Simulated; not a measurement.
**H₆NSbSi: trial inputs and their diagnosis**

Aim: try 5 inputs for H₆NSbSi as typed, read how each ends, and find what has to change.

The runs use an electronic-structure code, Gaussian basis; the settings change from run to run.

**1. The relaxed structure**

The geometry comes from an earlier relaxation with PBE0-D4 in a triple-zeta def2 set; it is a stationary point, not always the lowest conformer. Sb takes a core potential in def2 sets; no spin-orbit term is included.

SMILES `[SiH3][NH][SbH2]`, 9 atoms, charge 0, spin multiplicity 1.

Atoms are counted from 1 here; the program's logs count them from 0.

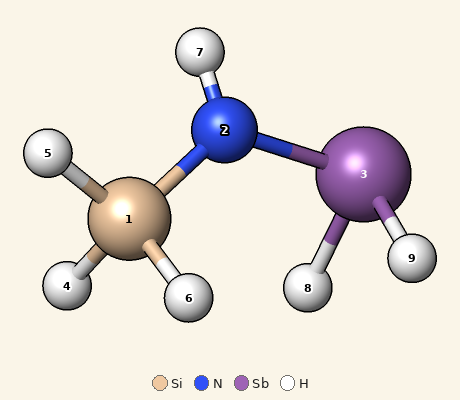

The geometry (silicon light orange, nitrogen blue, antimony purple, hydrogen white); atoms are numbered from 1 in the order of the file.

**2. Try 1**

File in.yaml:

```yaml
crystal:
  periodic: [false, false, false]
  atoms:
    - {symbol: Si, position_ang: [-0.535803, 0.681937, -0.852027]}
    - {symbol: N, position_ang: [0.916018, 0.006607, -0.224718]}
    - {symbol: Sb, position_ang: [1.070137, -1.185471, 1.408322]}
    - {symbol: H, position_ang: [-1.484287, -0.334159, -1.395415]}
    - {symbol: H, position_ang: [-0.193646, 1.629002, -1.948597]}
    - {symbol: H, position_ang: [-1.241335, 1.399312, 0.242653]}
    - {symbol: H, position_ang: [1.705684, -0.079521, -0.845400]}
    - {symbol: H, position_ang: [-0.388037, -2.060453, 1.153322]}
    - {symbol: H, position_ang: [0.239669, -0.103553, 2.444759]}
basis:
  gaussian: {orbitals: def2-mTZVPP, fitting: {mean_field: cc-pVTZ-jkfit}}
magnetization: {spin_polarized: true, initial_magnetization: 0}
hamiltonian: {xc: {name: wPBEh}}
output: {forces: true}
```

Started as:

```sh
dft run in.yaml --threads 2 --pin off --events-out ev --progress --plain --max-ram 4352MiB
```

Output:

```text
Functional definition: wPBEh
  name "wPBEh"
  cite "Heyd, Scuseria & Ernzerhof, J. Chem. Phys. 118, 8207 (2003) doi:10.1063/1.1564060"
  cite "Krukau, Vydrov, Izmaylov & Scuseria, J. Chem. Phys. 125, 224106 (2006) doi:10.1063/1.2404663"
  cite "Heyd & Scuseria, J. Chem. Phys. 120, 7274 (2004) doi:10.1063/1.1668634"
  cite "Ernzerhof & Perdew, J. Chem. Phys. 109, 3313 (1998) doi:10.1063/1.476928"
  cite "Perdew, Burke & Ernzerhof, Phys. Rev. Lett. 77, 3865 (1996) doi:10.1103/PhysRevLett.77.3865"
  parent pbe
  parameter a = 0.25
  parameter omega = 0.11/bohr
  exchange = wpbe_x - a*pbe_x_sr(omega) + a*exact_x_sr(omega)
  correlation = pbe_c
Error: <dir> the basis set cc-pVTZ-JKFIT has no functions for Sb
```

Wall time 0.15 s (2 threads of Arm Neoverse V1, shared host).

Diagnosis: The program refused the input. The fitting set named has no entry for an element of this molecule. Cure: leave the fitting key out, or name a set that covers all elements and suits the basis.

**3. Try 2**

File in.yaml:

```yaml
crystal:
  periodic: [false, false, false]
  atoms:
    - {symbol: Si, position_ang: [-0.535803, 0.681937, -0.852027]}
    - {symbol: N, position_ang: [0.916018, 0.006607, -0.224718]}
    - {symbol: Sb, position_ang: [1.070137, -1.185471, 1.408322]}
    - {symbol: H, position_ang: [-1.484287, -0.334159, -1.395415]}
    - {symbol: H, position_ang: [-0.193646, 1.629002, -1.948597]}
    - {symbol: H, position_ang: [-1.241335, 1.399312, 0.242653]}
    - {symbol: H, position_ang: [1.705684, -0.079521, -0.845400]}
    - {symbol: H, position_ang: [-0.388037, -2.060453, 1.153322]}
    - {symbol: H, position_ang: [0.239669, -0.103553, 2.444759]}
basis:
  gaussian: {orbitals: STO-3G, fitting: {mean_field: cc-pVTZ-jkfit}}
total_charge: -1
magnetization: {spin_polarized: true, initial_magnetization: 1}
hamiltonian: {xc: {name: B97}}
output: {forces: true}
```

The command is unchanged.

Output:

```text
Functional definition: B97
  name "B97"
  cite "Becke, J. Chem. Phys. 107, 8554 (1997) doi:10.1063/1.475007"
  parameter cx = 0.1943
  parameter cx0 = 0.8094
  parameter cx1 = 0.5073
  parameter cx2 = 0.7481
  parameter css0 = 0.1737
  parameter css1 = 2.3487
  parameter css2 = -2.4868
  parameter cos0 = 0.9454
  parameter cos1 = 0.7471
  parameter cos2 = -4.5961
  exchange = spin_sum(e_x_unif_s*poly(b97_u_x, cx0, cx1, cx2)) + cx*exact_x
  correlation = spin_sum(e_c_pw_same_spin*poly(b97_u_same, css0, css1, css2))
      + integral(e_c_pw_opposite_spin*poly(b97_u_opposite, cos0, cos1, cos2))
Error: <dir> the basis set cc-pVTZ-JKFIT has no functions for Sb
```

It took 0.1 s on 2 threads of Arm Neoverse V1, shared host.

**Diagnosis.** Refused before any calculation. The fitting set named has no entry for an element of this molecule. Cure: leave the fitting key out, or name a set that covers all elements and suits the basis. The input also asks for charge -1 and multiplicity 2, not those of the species named; set them back first.

**4. Try 3**

File in.yaml:

```yaml
crystal:
  periodic: [false, false, false]
  atoms:
    - {symbol: Si, position_ang: [-0.535803, 0.681937, -0.852027]}
    - {symbol: N, position_ang: [0.916018, 0.006607, -0.224718]}
    - {symbol: Sb, position_ang: [1.070137, -1.185471, 1.408322]}
    - {symbol: H, position_ang: [-1.484287, -0.334159, -1.395415]}
    - {symbol: H, position_ang: [-0.193646, 1.629002, -1.948597]}
    - {symbol: H, position_ang: [-1.241335, 1.399312, 0.242653]}
    - {symbol: H, position_ang: [1.705684, -0.079521, -0.845400]}
    - {symbol: H, position_ang: [-0.388037, -2.060453, 1.153322]}
    - {symbol: H, position_ang: [0.239669, -0.103553, 2.444759]}
basis:
  gaussian: {orbitals: def2-mTZVP}
hamiltonian: {xc: {name: wB97M-V}, dispersion: rvv10}
output: {forces: true}
```

Launched as before.

Output:

```text
Error: invalid value for `hamiltonian.dispersion`: this functional's text states its nonlocal part
```

It took 0.05 s on 2 threads of Arm Neoverse V1, shared host.

Diagnosis: The program refused the input. The dispersion term doesn't go with the functional. Cure: leave the dispersion key out, since this functional holds its own nonlocal correlation.

**5. Try 4**

File in.yaml:

```yaml
crystal:
  periodic: [false, false, false]
  atoms:
    - {symbol: Si, position_ang: [-0.938690, 1.405162, -1.664079]}
    - {symbol: N, position_ang: [1.762610, -0.044836, -0.227413]}
    - {symbol: Sb, position_ang: [2.081887, -2.264924, 2.220200]}
    - {symbol: H, position_ang: [-2.674577, -0.859323, -2.466342]}
    - {symbol: H, position_ang: [-0.406049, 3.088483, -3.781508]}
    - {symbol: H, position_ang: [-2.513023, 2.668105, 0.471290]}
    - {symbol: H, position_ang: [3.204027, -0.147174, -1.436833]}
    - {symbol: H, position_ang: [-0.895594, -3.667515, 2.367298]}
    - {symbol: H, position_ang: [0.768928, -0.542073, 4.373796]}
basis:
  gaussian: {orbitals: STO-3G}
hamiltonian: {xc: {name: HF}}
```

Launched as before.

Output, cut to the lines that bear on the results:

```text
Functional definition: HF
  name "HF"
  cite "Fock, Z. Phys. 61, 126 (1930) doi:10.1007/BF01340294"
  parent pbe
[...]
483 factors; integrals over basis functions are off by at most 2.6e-5 eV
[...]
mean field -179387.72974469 eV, -6592.3774747470 hartree, gradient 3.2e-6 eV, S^2 0.000000; 8 other end points of the search recorded, 0 dependent functions left out
reference -179387.72974469 eV, -6592.3774747470 hartree; 39, 39 occupied and 8, 8 virtual orbitals, 483 factors
Total energy: -179387.72974469 eV, -6592.3774747470 hartree
```

Run time: 7 s. Hardware: 2 threads of Arm Neoverse V1, shared host.

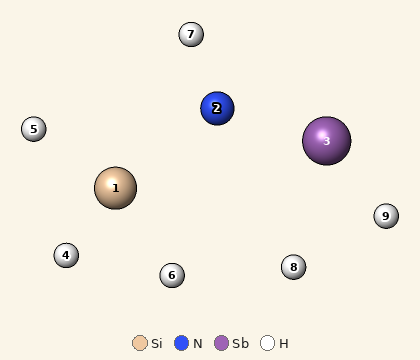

The geometry of this input.

Diagnosis: It ended without an error, which proves nothing about the input. The coordinates are in bohr but typed as ångström. The shortest distance is 1.88 Å (N2–H7), against 1.01 Å in the relaxed molecule. Its energy is no property of the relaxed molecule. To mend it, take the coordinates from the file in ångström.

**6. Try 5**

File in.yaml:

```yaml
crystal:
  periodic: [false, false, false]
  atoms:
    - {symbol: Si, position_ang: [-1.178767, 1.500261, -1.874460]}
    - {symbol: N, position_ang: [2.015239, 0.014535, -0.494379]}
    - {symbol: Sb, position_ang: [2.354301, -2.608037, 3.098308]}
    - {symbol: H, position_ang: [-3.265432, -0.735151, -3.069912]}
    - {symbol: H, position_ang: [-0.426021, 3.583805, -4.286913]}
    - {symbol: H, position_ang: [-2.730937, 3.078485, 0.533838]}
    - {symbol: H, position_ang: [3.752504, -0.174946, -1.859880]}
    - {symbol: H, position_ang: [-0.853682, -4.532997, 2.537308]}
    - {symbol: H, position_ang: [0.527272, -0.227816, 5.378471]}
basis:
  gaussian: {orbitals: x2c-TZVPPall, point_charges: [{charge: 0.50, position_ang: [4.436, 0.347, 0.886]}]}
hamiltonian: {xc: {name: CAM-B3LYP}}
accuracy: high
scf: {lower_state_search: full}
output: {forces: true}
```

Launched as before.

Output, cut to the lines that bear on the results:

```text
Functional definition: CAM-B3LYP
  name "CAM-B3LYP"
  cite "Yanai, Tew & Handy, Chem. Phys. Lett. 393, 51 (2004) doi:10.1016/j.cplett.2004.06.011"
  cite "Iikura, Tsuneda, Yanai & Hirao, J. Chem. Phys. 115, 3540 (2001) doi:10.1063/1.1383587"
  cite "Becke, Phys. Rev. A 38, 3098 (1988) doi:10.1103/PhysRevA.38.3098"
  cite "Lee, Yang & Parr, Phys. Rev. B 37, 785 (1988) doi:10.1103/PhysRevB.37.785"
  cite "Vosko, Wilk & Nusair, Can. J. Phys. 58, 1200 (1980) doi:10.1139/p80-159"
[...]
  # Exact exchange under (alpha + beta erf(omega r))/r, Becke's under what is left of 1/r.
[...]
2983 factors; integrals over basis functions are off by at most 1.9e-7 eV
796 factors; integrals over basis functions are off by at most 2.0e-9 eV
[...]
Total energy: -185811.48725309 eV, -6828.4462090013 hartree
Relativity: scalar
Atom 0 at    -1.178767     1.500261    -1.874460 Å, force    -0.907939     0.466588    -0.456091 eV/Å
Atom 1 at     2.015239     0.014535    -0.494379 Å, force     2.438627    -0.229940    -1.433187 eV/Å
Atom 2 at     2.354301    -2.608037     3.098308 Å, force    -1.718560     0.346441     0.306622 eV/Å
Atom 3 at    -3.265432    -0.735151    -3.069912 Å, force     0.887367     0.876979     0.503695 eV/Å
Atom 4 at    -0.426021     3.583805    -4.286913 Å, force    -0.276698    -0.874190     1.011766 eV/Å
Atom 5 at    -2.730937     3.078485     0.533838 Å, force     0.665286    -0.649146    -0.928167 eV/Å
Atom 6 at     3.752504    -0.174946    -1.859880 Å, force    -2.399067     0.221655     1.862548 eV/Å
Atom 7 at    -0.853682    -4.532997     2.537308 Å, force     1.020679     0.607281     0.161951 eV/Å
Atom 8 at     0.527272    -0.227816     5.378471 Å, force     0.639343    -0.789287    -0.781356 eV/Å
Dipole moment:     0.018937    -0.479077     0.237339 e Å
```

It took 79 s on 2 threads of Arm Neoverse V1, shared host; peak memory 1.2 GiB.

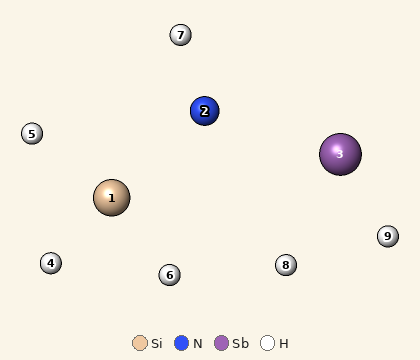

The geometry of this input.

**Diagnosis.** The run converged, but a converged run isn't a right one. The geometry is stretched to more than twice its size. The shortest distance is 2.22 Å (N2–H7), against 1.01 Å in the relaxed molecule. Its energy is no property of the relaxed molecule. Cure: use the relaxed coordinates, and remove the point charge.

**7. Summary**

| try | level | ended | cause | time |
| --- | --- | --- | --- | --- |
| 1 | wPBEh/def2-mTZVPP | refused | the fitting set named has no entry for an element of this molecule | 0.15 s |
| 2 | B97/STO-3G | refused | the fitting set named has no entry for an element of this molecule | 0.1 s |
| 3 | wB97M-V/def2-mTZVP | refused | the dispersion term doesn't go with the functional | 0.05 s |
| 4 | HF/STO-3G | converged | the coordinates are in bohr but typed as ångström | 7 s |
| 5 | CAM-B3LYP/x2c-TZVPPall | converged | the geometry is stretched to more than twice its size | 79 s |

3 refused, 2 converged. A refusal costs next to no computing time. The dangerous case is the input that converges on a wrong geometry, charge, spin, basis or grid: often only a look at the input shows it.
